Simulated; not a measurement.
**Al3BAs2: a trial structure relaxed**

Where does this trial cell of Al3BAs2 go when cell and atoms are let free?

Computed with an electronic-structure code (DFT PBE, scalar-relativistic, plane waves, PAW, unless a step's input says otherwise).

## (1) The starting structure

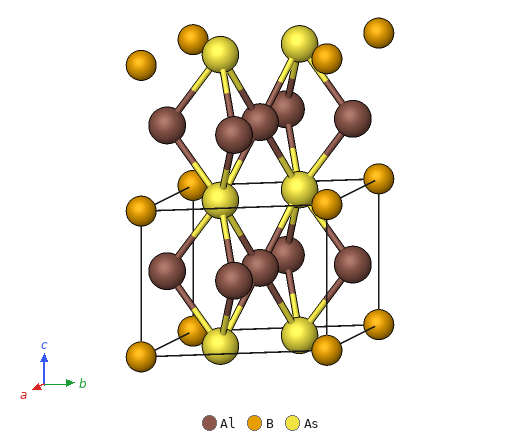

Start, viewed slightly off an axis; aluminium brown, boron amber, arsenic yellow. 1×1×2 cells are drawn. Atoms on the faces are drawn again on the opposite ones.

Structure file:

```cif
data_structure
_symmetry_space_group_name_H-M 'P 1'
_symmetry_Int_Tables_number 1
_cell_length_a 5.4233
_cell_length_b 5.4233
_cell_length_c 4.1657
_cell_angle_alpha 90.000
_cell_angle_beta 90.000
_cell_angle_gamma 120.000
_cell_volume 106.11
loop_
_atom_site_label
_atom_site_type_symbol
_atom_site_fract_x
_atom_site_fract_y
_atom_site_fract_z
_atom_site_occupancy
Al1 Al 0.50000 0.00000 0.50000 1
Al2 Al 0.50000 0.50000 0.50000 1
Al3 Al 0.00000 0.50000 0.50000 1
B1 B 0.00000 0.00000 0.00000 1
As1 As 0.66667 0.33333 0.00000 1
As2 As 0.33333 0.66667 0.00000 1
```

A structure generator made this guess: species swapped into a database cell of LaAl3Pd2 (P6/mmm, No. 191), with B on the La sites and As on the Pd sites. Lengths come from tabulated atomic sizes and are only a guess.

## (2) The guess as it stands, on a coarse mesh

Input file input.yaml:

```yaml
crystal:
  lattice:
    - [5.4232728, 0.0, 0.0]
    - [-2.7116364, 4.69669201, 0.0]
    - [0.0, 0.0, 4.1657278]
  atoms:
    - { symbol: Al, position: [0.5, 0.0, 0.5] }
    - { symbol: Al, position: [0.5, 0.5, 0.5] }
    - { symbol: Al, position: [0.0, 0.5, 0.5] }
    - { symbol: B, position: [0.0, 0.0, 0.0] }
    - { symbol: As, position: [0.66666667, 0.33333333, 0.0] }
    - { symbol: As, position: [0.33333333, 0.66666667, 0.0] }
basis:
  ecutwfc: 420
kpoints:
  mp_grid: { grid: [6, 6, 4] }
hamiltonian:
  xc: pbe
scf:
  occupations: { method: gaussian, width: 0.1 }
  lower_state_search: "off"
output:
  forces: true
  stress: true
  eigenvalues: true
```

Run with:

```
> dft run input.yaml --threads 1 --pin off --max-ram 2560MiB --backend cpu --events-out ev --progress --plain --runs-dir out
```

The log of the run (excerpt; [...] marks lines left out):

```text
Warning: RAYON_NUM_THREADS=1 ignored (pool sized by the plan → 1); use --threads N
[...]
Pseudopotentials: kind: paw
Pseudopotential: Al, paw, valence charge 3, recommended cutoff 420 eV (normal), Al.paw
Pseudopotential: B, paw, valence charge 3, recommended cutoff 420 eV (normal), B.paw
Pseudopotential: As, paw, valence charge 15, recommended cutoff 420 eV (normal), As.paw
Functional definition: PBE
[...]
Crystal: 6 atoms, lattice volume = 106.107 Å³
Basis set: ecut = 420 eV, 2047 PW (Γ), exchange–correlation on 80×80×60 points (8 copies of the dense FFT grid, shifted against one another)
Bands: 27, of which v1, the nominal top of the filled ones, is band 21 counted from 1 (20 counted from 0)
Symmetry: 24 space group operations
[...]
SCF converged after 8 iterations
Free energy (F): -11474.874595 eV
[...]
E sigma→0 (E₀):  -11474.863133 eV
Entropy (-TS):   -0.022926 eV (-3.821 meV/atom)
Fermi energy:    8.467635 eV
[...]
--- Forces (eV/Å), atoms counted from 1 ---
  atom   1  Al     0.00000000    -0.00000000     0.00000000
  atom   2  Al     0.00000000    -0.00000000     0.00000000
  atom   3  Al    -0.00000000     0.00000000    -0.00000000
  atom   4  B      0.00000000     0.00000000     0.00000000
  atom   5  As     0.00000000     0.00000000     0.00000000
  atom   6  As    -0.00000000    -0.00000000    -0.00000000
[...]
--- Stress (GPa, compression-positive) ---
        9.680054      -0.000000       0.000000
       -0.000000       9.680054      -0.000000
        0.000000      -0.000000       0.131400
  P = ⅓ Tr σ = 6.4972 GPa (64.972 kbar)
--- Band table (eV; the first three rows and the last of 21) ---
[... band rows left out ...]
[...]
```

Wall time 7.1 s (1 thread of Intel Xeon at 2.70GHz, shared host); peak memory 0.4 GiB.

From the probe: pressure 6.5 GPa, largest force 0.00 eV/Å, gap on this mesh none (metal). A guess like this is first relaxed loosely on the coarse mesh.

## (3) Rough relaxation on the coarse mesh

input.yaml, as its differences from that of step 2:

```diff
@@ -25 +25,6 @@
   eigenvalues: true
+relax:
+  adjacent_minimum: "off"
+  f_tol: 0.04
+  max_steps: 70
+  cell: { stress_tol: 0.4 }
```

Run with:

```
> dft run input.yaml --threads 1 --pin off --max-ram 2560MiB --backend cpu --events-out ev --progress --plain --runs-dir out
```

The log of the run:

```text
Warning: RAYON_NUM_THREADS=1 ignored (pool sized by the plan → 1); use --threads N
Engine: dft, x86_64-unknown-linux-gnu
Pseudopotentials: kind: paw
Pseudopotential: Al, paw, valence charge 3, recommended cutoff 420 eV (normal), Al.paw
Pseudopotential: B, paw, valence charge 3, recommended cutoff 420 eV (normal), B.paw
Pseudopotential: As, paw, valence charge 15, recommended cutoff 420 eV (normal), As.paw
Functional definition: PBE
  parameter kappa = 0.804
  parameter beta = 0.06672455060314922
  exchange = pbe_x(kappa = kappa, mu = beta*pi^2/3)
  correlation = pbe_c(beta = beta)
Crystal: 6 atoms, lattice volume = 106.107 Å³
Basis set: ecut = 420 eV, 2047 PW (Γ), exchange–correlation on 80×80×60 points (8 copies of the dense FFT grid, shifted against one another)
Bands: 27, of which v1, the nominal top of the filled ones, is band 21 counted from 1 (20 counted from 0)
Symmetry: 24 space group operations
Space group: P6/mmm (ITA 191), of the structure as read, at distance tolerance 4.7e-5 Å
k-points: 21 of 144
Non-local potential: Al, projectors of the file, l = 0: 2, l = 1: 2, l = 2: 1
Non-local potential: B, projectors of the file, l = 0: 2, l = 1: 2, l = 2: 1
Non-local potential: As, projectors of the file, l = 0: 2, l = 1: 2, l = 2: 3, l = 3: 1
PAW form: soft (Blöchl's): semilocal exchange-correlation on the pseudo side does not see the compensation charge
PAW one-centre angular grid: Al, 110 points (default); XC on 64 Gauss nodes
PAW one-centre angular grid: B, 110 points (default); XC on 64 Gauss nodes
PAW one-centre angular grid: As, 590 points (default); XC on 64 Gauss nodes
Initial density: superposition of atomic densities (neutral atoms: chi_scale 0, normalization atom), corrected by the library's trained network
Initial wavefunctions: pseudopotential atomic-orbital guess
Functional: x = pbe(κ = 0.804, μ = 0.2195149727645171), c = pbe(β = 0.06672455060314922)
SCF iter   1: F=—  HF=-11474.884070 eV  |F-HF|=—  |Δ(HF+E_count)|=         —  Δρ=3.86e-3  dr2=3.53e-2  ethr=1.77e-3  ⟨swp⟩=6.1  Hψ=2561  notcnv=0
preconditioner: auto → Resta (q_TF=auto, 2.338 Å⁻¹)  ε∞=6.6  [insulator: Δε(μ)=0.104 eV  Ē_g=7.157 eV  σ=0.100 eV  W_gap=0.51  n_scr=26 (ndim 8)  ℏωp=16.9 eV  f_vac=0.000  D(μ)=4.25/eV (n_scr^D=32)  ε∞_Penn≈6.6]
SCF iter   2: F=—  HF=-11474.876478 eV  |F-HF|=—  |Δ(HF+E_count)|=   7.59e-3  Δρ=1.99e-3  dr2=7.15e-3  ethr=8.40e-5  ⟨swp⟩=1.0  Hψ=736  notcnv=0
preconditioner: auto → Kerker (q_TF=auto, 2.338 Å⁻¹)  [metal: Δε(μ)=0.097 eV  Ē_g=7.165 eV  σ=0.100 eV  W_gap=0.49  n_scr=26 (ndim 8)  ℏωp=16.9 eV  f_vac=0.000  D(μ)=4.40/eV (n_scr^D=32)]
SCF iter   3: F=—  HF=-11474.874611 eV  |F-HF|=—  |Δ(HF+E_count)|=   1.87e-3  Δρ=4.85e-4  dr2=3.28e-4  ethr=1.70e-5  ⟨swp⟩=2.2  Hψ=763  notcnv=0
SCF iter   4: F=—  HF=-11474.874522 eV  |F-HF|=—  |Δ(HF+E_count)|=   8.87e-5  Δρ=1.94e-4  dr2=6.08e-5  ethr=7.81e-7  ⟨swp⟩=2.0  Hψ=973  notcnv=0
SCF iter   5: F=—  HF=-11474.874596 eV  |F-HF|=—  |Δ(HF+E_count)|=   7.39e-5  Δρ=8.91e-5  dr2=1.21e-5  ethr=1.45e-7  ⟨swp⟩=2.0  Hψ=979  notcnv=0
SCF iter   6: F=—  HF=-11474.874595 eV  |F-HF|=—  |Δ(HF+E_count)|=   1.01e-6  Δρ=2.42e-5  dr2=1.25e-6  ethr=2.89e-8  ⟨swp⟩=1.7  Hψ=653  notcnv=0
SCF iter   7: F=—  HF=-11474.874595 eV  |F-HF|=—  |Δ(HF+E_count)|=   4.31e-8  Δρ=7.21e-6  dr2=1.19e-7  ethr=2.97e-9  ⟨swp⟩=2.0  Hψ=696  notcnv=0
SCF iter   8: F=-11474.874595 eV  HF=-11474.874595 eV  |F-HF|=3.86e-10  |Δ(HF+E_count)|=   1.97e-8  Δρ=1.60e-6  dr2=3.68e-9  ethr=2.38e-10  ⟨swp⟩=7.0  Hψ=2098  notcnv=0
SCF 1 converged in 8 iterations: F = -11474.874595 eV  dr2 = 3.68e-9
relax step   1: F+E_penalty+E_count = -11474.87459542 eV  Δ(F+E_penalty+E_count) = +0.000e0 eV  max|allowed force component| = 4.048e-18 eV/Å  Δτ_max = 0.0000 Å  P = +6.497 GPa  Ω = 106.107 Å³  (8 SCF iters, dr2 threshold 1.00e-7 eV, accepted)
Crystal: 6 atoms, lattice volume = 114.888 Å³
Basis set: ecut = 420 eV, 2257 PW (Γ), exchange–correlation on 80×80×60 points (8 copies of the dense FFT grid, shifted against one another)
Initial density: handed on by an earlier stage of this run
Initial wavefunctions: those handed on with the density
iter 1 solved again at ethr=1.37e-4 eV; its pass at ethr=3.10e-3 eV (dr2=5.77e-2 eV) is discarded
SCF iter   1: F=—  HF=-11475.322251 eV  |F-HF|=—  |Δ(HF+E_count)|=         —  Δρ=5.22e-3  dr2=5.91e-2  ethr=1.37e-4  ⟨swp⟩=1.2  Hψ=3483  notcnv=0
preconditioner: auto → Kerker (q_TF=auto, 2.307 Å⁻¹)  [metal: Δε(μ)=0.076 eV  Ē_g=6.967 eV  σ=0.100 eV  W_gap=0.40  n_scr=26 (ndim 8)  ℏωp=16.2 eV  f_vac=0.000  D(μ)=3.64/eV (n_scr^D=26)]
SCF iter   2: F=—  HF=-11475.309938 eV  |F-HF|=—  |Δ(HF+E_count)|=   1.23e-2  Δρ=2.71e-3  dr2=1.40e-2  ethr=1.37e-4  ⟨swp⟩=1.4  Hψ=575  notcnv=0
SCF iter   3: F=—  HF=-11475.306642 eV  |F-HF|=—  |Δ(HF+E_count)|=   3.30e-3  Δρ=6.98e-4  dr2=7.50e-4  ethr=3.33e-5  ⟨swp⟩=2.2  Hψ=965  notcnv=0
SCF iter   4: F=—  HF=-11475.306256 eV  |F-HF|=—  |Δ(HF+E_count)|=   3.86e-4  Δρ=3.29e-4  dr2=1.46e-4  ethr=1.79e-6  ⟨swp⟩=2.0  Hψ=1003  notcnv=0
SCF iter   5: F=—  HF=-11475.306280 eV  |F-HF|=—  |Δ(HF+E_count)|=   2.41e-5  Δρ=9.05e-5  dr2=1.41e-5  ethr=3.48e-7  ⟨swp⟩=2.2  Hψ=779  notcnv=0
SCF iter   6: F=—  HF=-11475.306284 eV  |F-HF|=—  |Δ(HF+E_count)|=   4.11e-6  Δρ=2.71e-5  dr2=1.54e-6  ethr=3.36e-8  ⟨swp⟩=2.6  Hψ=844  notcnv=0
SCF iter   7: F=-11475.306284 eV  HF=-11475.306284 eV  |F-HF|=6.98e-8  |Δ(HF+E_count)|=   3.92e-7  Δρ=7.19e-6  dr2=1.43e-7  ethr=1.43e-9  ⟨swp⟩=5.8  Hψ=2504  notcnv=0
SCF 2 converged in 7 iterations: F = -11475.306284 eV  dr2 = 1.43e-7
relax step   2: F+E_penalty+E_count = -11475.30628439 eV  Δ(F+E_penalty+E_count) = -4.317e-1 eV  max|allowed force component| = 3.469e-17 eV/Å  Δτ_max = 0.0000 Å  P = +1.350 GPa  Ω = 114.888 Å³  energy of the carried Pulay correction = -2.514e-3 eV  (7 SCF iters, dr2 threshold 6.00e-7 eV, accepted)
Crystal: 6 atoms, lattice volume = 117.994 Å³
Basis set: ecut = 420 eV, 2317 PW (Γ), exchange–correlation on 80×80×60 points (8 copies of the dense FFT grid, shifted against one another)
iter 1 solved again at ethr=9.95e-5 eV; its pass at ethr=3.10e-3 eV (dr2=4.18e-2 eV) is discarded
SCF iter   1: F=—  HF=-11475.357247 eV  |F-HF|=—  |Δ(HF+E_count)|=         —  Δρ=3.81e-3  dr2=4.17e-2  ethr=9.95e-5  ⟨swp⟩=1.0  Hψ=3504  notcnv=0
preconditioner: auto → Kerker (q_TF=auto, 2.297 Å⁻¹)  [metal: Δε(μ)=0.028 eV  Ē_g=6.893 eV  σ=0.100 eV  W_gap=0.16  n_scr=26 (ndim 8)  ℏωp=16.0 eV  f_vac=0.000  D(μ)=4.57/eV (n_scr^D=32)]
SCF iter   2: F=—  HF=-11475.349532 eV  |F-HF|=—  |Δ(HF+E_count)|=   7.72e-3  Δρ=1.55e-3  dr2=5.97e-3  ethr=9.93e-5  ⟨swp⟩=1.5  Hψ=601  notcnv=0
SCF iter   3: F=—  HF=-11475.348143 eV  |F-HF|=—  |Δ(HF+E_count)|=   1.39e-3  Δρ=5.20e-4  dr2=5.36e-4  ethr=1.42e-5  ⟨swp⟩=2.0  Hψ=946  notcnv=0
SCF iter   4: F=—  HF=-11475.347939 eV  |F-HF|=—  |Δ(HF+E_count)|=   2.05e-4  Δρ=2.52e-4  dr2=6.85e-5  ethr=1.28e-6  ⟨swp⟩=2.0  Hψ=1014  notcnv=0
SCF iter   5: F=—  HF=-11475.347930 eV  |F-HF|=—  |Δ(HF+E_count)|=   8.60e-6  Δρ=5.88e-5  dr2=6.21e-6  ethr=1.63e-7  ⟨swp⟩=2.1  Hψ=782  notcnv=0
SCF iter   6: F=-11475.347930 eV  HF=-11475.347930 eV  |F-HF|=5.33e-8  |Δ(HF+E_count)|=   5.75e-8  Δρ=1.70e-5  dr2=5.64e-7  ethr=1.43e-9  ⟨swp⟩=4.4  Hψ=2801  notcnv=0
SCF 3 converged in 6 iterations: F = -11475.347930 eV  dr2 = 5.64e-7
relax step   3: F+E_penalty+E_count = -11475.34793008 eV  Δ(F+E_penalty+E_count) = -4.165e-2 eV  max|allowed force component| = 2.761e-17 eV/Å  Δτ_max = 0.0000 Å  P = +0.412 GPa  Ω = 117.994 Å³  energy of the carried Pulay correction = -3.395e-3 eV  (6 SCF iters, dr2 threshold 6.00e-7 eV, accepted)
Crystal: 6 atoms, lattice volume = 118.758 Å³
Basis set: ecut = 420 eV, 2341 PW (Γ), exchange–correlation on 80×80×60 points (8 copies of the dense FFT grid, shifted against one another)
iter 1 solved again at ethr=1.57e-6 eV; its pass at ethr=3.10e-3 eV (dr2=6.61e-4 eV) is discarded
SCF iter   1: F=—  HF=-11475.349464 eV  |F-HF|=—  |Δ(HF+E_count)|=         —  Δρ=4.87e-4  dr2=6.81e-4  ethr=1.57e-6  ⟨swp⟩=2.0  Hψ=3070  notcnv=0
preconditioner: auto → Kerker (q_TF=auto, 2.294 Å⁻¹)  [metal: Δε(μ)=0.060 eV  Ē_g=6.846 eV  σ=0.100 eV  W_gap=0.33  n_scr=26 (ndim 8)  ℏωp=16.0 eV  f_vac=0.000  D(μ)=4.68/eV (n_scr^D=44)]
SCF iter   2: F=—  HF=-11475.349311 eV  |F-HF|=—  |Δ(HF+E_count)|=   1.52e-4  Δρ=2.31e-4  dr2=1.67e-4  ethr=1.57e-6  ⟨swp⟩=1.5  Hψ=583  notcnv=0
SCF iter   3: F=—  HF=-11475.349219 eV  |F-HF|=—  |Δ(HF+E_count)|=   9.19e-5  Δρ=4.99e-5  dr2=2.78e-6  ethr=3.98e-7  ⟨swp⟩=2.4  Hψ=898  notcnv=0
SCF iter   4: F=—  HF=-11475.349218 eV  |F-HF|=—  |Δ(HF+E_count)|=   1.44e-6  Δρ=2.59e-5  dr2=1.16e-6  ethr=1.32e-9  ⟨swp⟩=7.2  Hψ=3022  notcnv=0
SCF iter   5: F=-11475.349218 eV  HF=-11475.349218 eV  |F-HF|=2.09e-7  |Δ(HF+E_count)|=   2.72e-7  Δρ=1.19e-5  dr2=3.79e-7  ethr=1.32e-9  ⟨swp⟩=4.1  Hψ=1997  notcnv=0
SCF 4 converged in 5 iterations: F = -11475.349218 eV  dr2 = 3.79e-7
relax step   4: F+E_penalty+E_count = -11475.34921751 eV  Δ(F+E_penalty+E_count) = -1.287e-3 eV  max|allowed force component| = 3.090e-17 eV/Å  Δτ_max = 0.0000 Å  P = +0.090 GPa  Ω = 118.758 Å³  energy of the carried Pulay correction = -3.596e-3 eV  (5 SCF iters, dr2 threshold 5.56e-7 eV, accepted)
Basis set: ecut = 420 eV, 2341 PW (Γ), exchange–correlation on 80×80×54 points (8 copies of the dense FFT grid, shifted against one another)
Initial wavefunctions: pseudopotential atomic-orbital guess (no wavefunctions were taken with the density)
iter 1 solved again at ethr=5.90e-8 eV; its pass at ethr=3.10e-3 eV (dr2=2.48e-5 eV) is discarded
SCF iter   1: F=—  HF=-11475.358189 eV  |F-HF|=—  |Δ(HF+E_count)|=         —  Δρ=1.65e-4  dr2=5.02e-6  ethr=5.90e-8  ⟨swp⟩=3.1  Hψ=3920  notcnv=0
preconditioner: auto → Kerker (q_TF=auto, 2.294 Å⁻¹)  [metal: Δε(μ)=0.062 eV  Ē_g=6.844 eV  σ=0.100 eV  W_gap=0.34  n_scr=26 (ndim 8)  ℏωp=16.0 eV  f_vac=0.000  D(μ)=4.66/eV (n_scr^D=44)]
SCF iter   2: F=—  HF=-11475.358213 eV  |F-HF|=—  |Δ(HF+E_count)|=   2.37e-5  Δρ=8.81e-5  dr2=1.06e-6  ethr=1.20e-8  ⟨swp⟩=2.9  Hψ=1043  notcnv=0
SCF iter   3: F=—  HF=-11475.358231 eV  |F-HF|=—  |Δ(HF+E_count)|=   1.82e-5  Δρ=1.99e-5  dr2=9.36e-8  ethr=2.51e-9  ⟨swp⟩=2.0  Hψ=806  notcnv=0
SCF iter   4: F=—  HF=-11475.358232 eV  |F-HF|=—  |Δ(HF+E_count)|=   8.06e-7  Δρ=2.50e-6  dr2=8.54e-9  ethr=2.23e-10  ⟨swp⟩=2.0  Hψ=1018  notcnv=0
SCF iter   5: F=-11475.358232 eV  HF=-11475.358232 eV  |F-HF|=1.15e-10  |Δ(HF+E_count)|=   2.64e-9  Δρ=7.76e-7  dr2=8.72e-10  ethr=9.14e-12  ⟨swp⟩=4.2  Hψ=1840  notcnv=0
SCF 5 converged in 5 iterations: F = -11475.358232 eV  dr2 = 8.72e-10
relax step   5: F+E_penalty+E_count = -11475.35823184 eV  Δ(F+E_penalty+E_count) = -9.014e-3 eV  max|allowed force component| = 3.068e-17 eV/Å  Δτ_max = 0.0000 Å  P = +0.182 GPa  Ω = 118.758 Å³  stress off target by 2.67e-1 GPa  SCF on the basis re-selected at this cell (its energy is not comparable with the rows above)  (5 SCF iters)
basis re-selected at this cell: Δ(F+E_penalty+E_count) = -9.014e-3 eV, ΔP = +0.092 GPa vs the last step (what re-selecting the basis moved, of the pressure what is left beyond the Pulay correction that the steps carried, after the strain that the cell walked since its last selection, with what the two solves' SCF thresholds leave and, on support functions, any second-order correction that the steps lacked; it is no measure of the basis error at this ecutwfc). The dense FFT grid was sized anew with the basis: this SCF ran on 40×40×27 points, the steps before it on 40×40×30, so part of this shift can come from that change (see relax.cell in the input reference). This SCF's stress stands 2.67e-1 GPa from its target on what of the cell is left free (relax.cell.stress_tol is 4.00e-1 GPa) and its largest allowed force component is 3.07e-17 eV/Å (relax.f_tol is 4.00e-2 eV/Å): within both
SCF converged after 5 iterations
Free energy (F): -11475.358232 eV
Harris-Foulkes:  -11475.358232 eV  (|F-HF|=1.15e-10)
Internal energy: -11475.334940 eV  (E = F + TS)
E sigma→0 (E₀):  -11475.346586 eV
Entropy (-TS):   -0.023292 eV (-3.882 meV/atom)
Fermi energy:    7.189629 eV
--- Per-component energies (eV) ---
  E_band       = -527.084075
  E_kinetic    = 302.535847
  E_local      = -4655.584094  (includes V_loc(G=0)·N_el)
  E_nonlocal   = -1292.394724
  E_hartree    = 2470.944704
  E_xc         = -303.315701
  E_vxc        = -274.985717  (∫ρ·V_xc dr)
  E_paw        = -5149.998403  (= ΣΔE_a)
  E_vpaw       = 451.455209  (= ΣTr[D̂ρ^β])
  E_aug_tail   = 0.000009  (compensation charges beyond the density's cutoff)
  E_ewald      = -2847.522578
  E_smearing   = -0.023292  (= −TS)
  E_closure    = 0.000000  (closes the sum)
  Σ components = -11475.358232   (vs F -11475.358232, Δ=0.00e0)
--- Forces (eV/Å), atoms counted from 1 ---
  atom   1  Al    -0.00000000     0.00000000     0.00000000
  atom   2  Al     0.00000000    -0.00000000     0.00000000
  atom   3  Al     0.00000000     0.00000000     0.00000000
  atom   4  B      0.00000000     0.00000000     0.00000000
  atom   5  As    -0.00000000     0.00000000    -0.00000000
  atom   6  As     0.00000000    -0.00000000     0.00000000
  max |Σ_I F_I| component: 4.63e-18 eV/Å
--- Stress (GPa, compression-positive) ---
        0.266717       0.000000       0.000000
       -0.000000       0.266717      -0.000000
        0.000000      -0.000000       0.012996
  P = ⅓ Tr σ = 0.1821 GPa (1.821 kbar)
--- Band table (eV; the first three rows and the last of 21) ---
  k-point 0: bands = ["-28.6063", "-28.6024", "-28.5955", "-28.5955", "-28.5934", "-28.5934", "-28.5480", "-28.5480", "-28.5440", "-28.5440", "-6.0265", "-3.7617", "1.4668", "1.4668", "1.6043", "3.0795", "3.5977", "3.5977", "4.3681", "5.2797", "7.5953", "8.6448", "9.1422", "9.1422", "10.2953", "10.2953", "10.7987"]
  k-point 1: bands = ["-28.6054", "-28.6016", "-28.5958", "-28.5958", "-28.5935", "-28.5935", "-28.5480", "-28.5480", "-28.5439", "-28.5439", "-5.6007", "-3.4302", "-0.0173", "1.8920", "1.9830", "1.9830", "2.7237", "4.0971", "4.0971", "6.9000", "6.9000", "7.2839", "8.4807", "8.4807", "8.5070", "9.3969", "9.3969"]
  k-point 2: bands = ["-28.6045", "-28.6008", "-28.5961", "-28.5961", "-28.5937", "-28.5937", "-28.5479", "-28.5479", "-28.5440", "-28.5440", "-4.9512", "-2.9834", "-1.7391", "1.2405", "2.1865", "2.9408", "2.9408", "4.8823", "4.8823", "5.0970", "5.0970", "6.4033", "6.5555", "6.5555", "9.5602", "9.5602", "11.9510"]
  k-point 20: bands = ["-28.6027", "-28.6027", "-28.5963", "-28.5949", "-28.5949", "-28.5935", "-28.5499", "-28.5459", "-28.5459", "-28.5420", "-4.1130", "-4.1130", "-0.5963", "-0.5963", "0.9127", "3.1825", "3.8839", "4.4471", "4.4471", "6.6083", "6.6083", "7.4136", "7.7287", "8.7059", "8.7059", "10.9521", "11.2770"]
--- Relaxed structure (4 steps of the walk, 4 accepted, 1 SCFs on fresh bases) ---
  F+E_penalty+E_count = -11475.35823184 eV   max|allowed force component| = 3.068e-17 eV/Å   (the final SCF, on the basis selected at the relaxed cell)
  cell:  # Å, volume = 118.7580 Å³
    - [5.832065695477641, -4.706656619975595e-33, 4.41249058122712e-34]
    - [-2.9160328477388204, 5.0507170488233974, -7.301350540349892e-34]
    - [1.1297750375679485e-34, -3.3893251127038457e-34, 4.031692316754194]
  atoms:
    - { symbol: Al, position: [0.5, -3.6165096839607794e-35, 0.5] }
    - { symbol: Al, position: [0.5, 0.49999999999999994, 0.5] }
    - { symbol: Al, position: [-2.7755575615628914e-17, 0.49999999999999994, 0.5] }
    - { symbol: B, position: [1.2589975061846764e-34, 3.0469805998724714e-34, 1.605303340113718e-37] }
    - { symbol: As, position: [0.6666666666666666, 0.33333333333333326, 5.9396223584207545e-36] }
    - { symbol: As, position: [0.33333333333333326, 0.6666666666666665, -5.618561690398019e-36] }
```

It took 32 s on 1 thread of Intel Xeon at 2.70GHz, shared host; peak memory 0.42 GiB.

Relaxation path:

| step | E - E(step 1) (eV/cell) | largest force component (eV/Å) | pressure (GPa) | volume (Å³) |
| --- | --- | --- | --- | --- |
| 1 | 0.0000 | 0.0000 | 6.50 | 106.11 |
| 2 | -0.4317 | 0.0000 | 1.35 | 114.89 |
| 3 | -0.4733 | 0.0000 | 0.41 | 117.99 |
| 4 | -0.4746 | 0.0000 | 0.09 | 118.76 |
| 5 | -0.4836 | 0.0000 | 0.18 | 118.76 |

Step 1 is the start. Step 5 repeats the geometry before it on a plane-wave basis chosen anew for that cell, so its energy need not be comparable with the rows above.

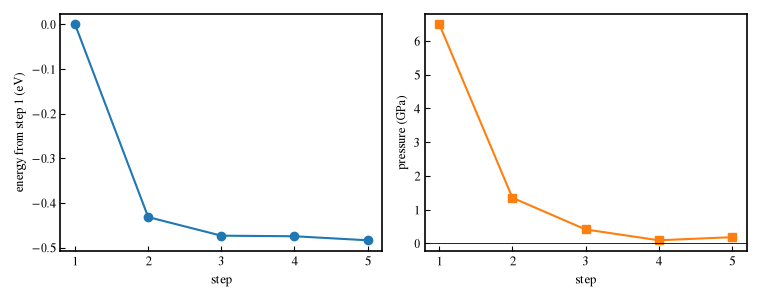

Energy and pressure along the relaxation.

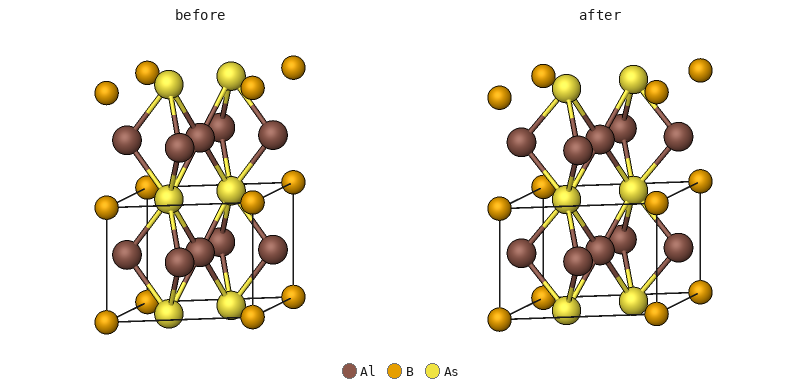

The structure before (left) and after (right) the relaxation, drawn at the same scale.

|  | before | after | change |
| --- | --- | --- | --- |
| a (Å) | 5.423 | 5.832 | +7.5 % |
| b (Å) | 5.423 | 5.832 | +7.5 % |
| c (Å) | 4.166 | 4.032 | -3.2 % |
| volume (Å³/atom) | 17.68 | 19.79 | +11.9 % |
| shortest distance (Å) | 2.606 | 2.626 | +0.8 % |
| space group (0.01 Å) | P6/mmm | P6/mmm | same |

The run keeps the 24 symmetry operations of the start, so it could not have lowered the symmetry.

(Continued in part 2 of 3.)
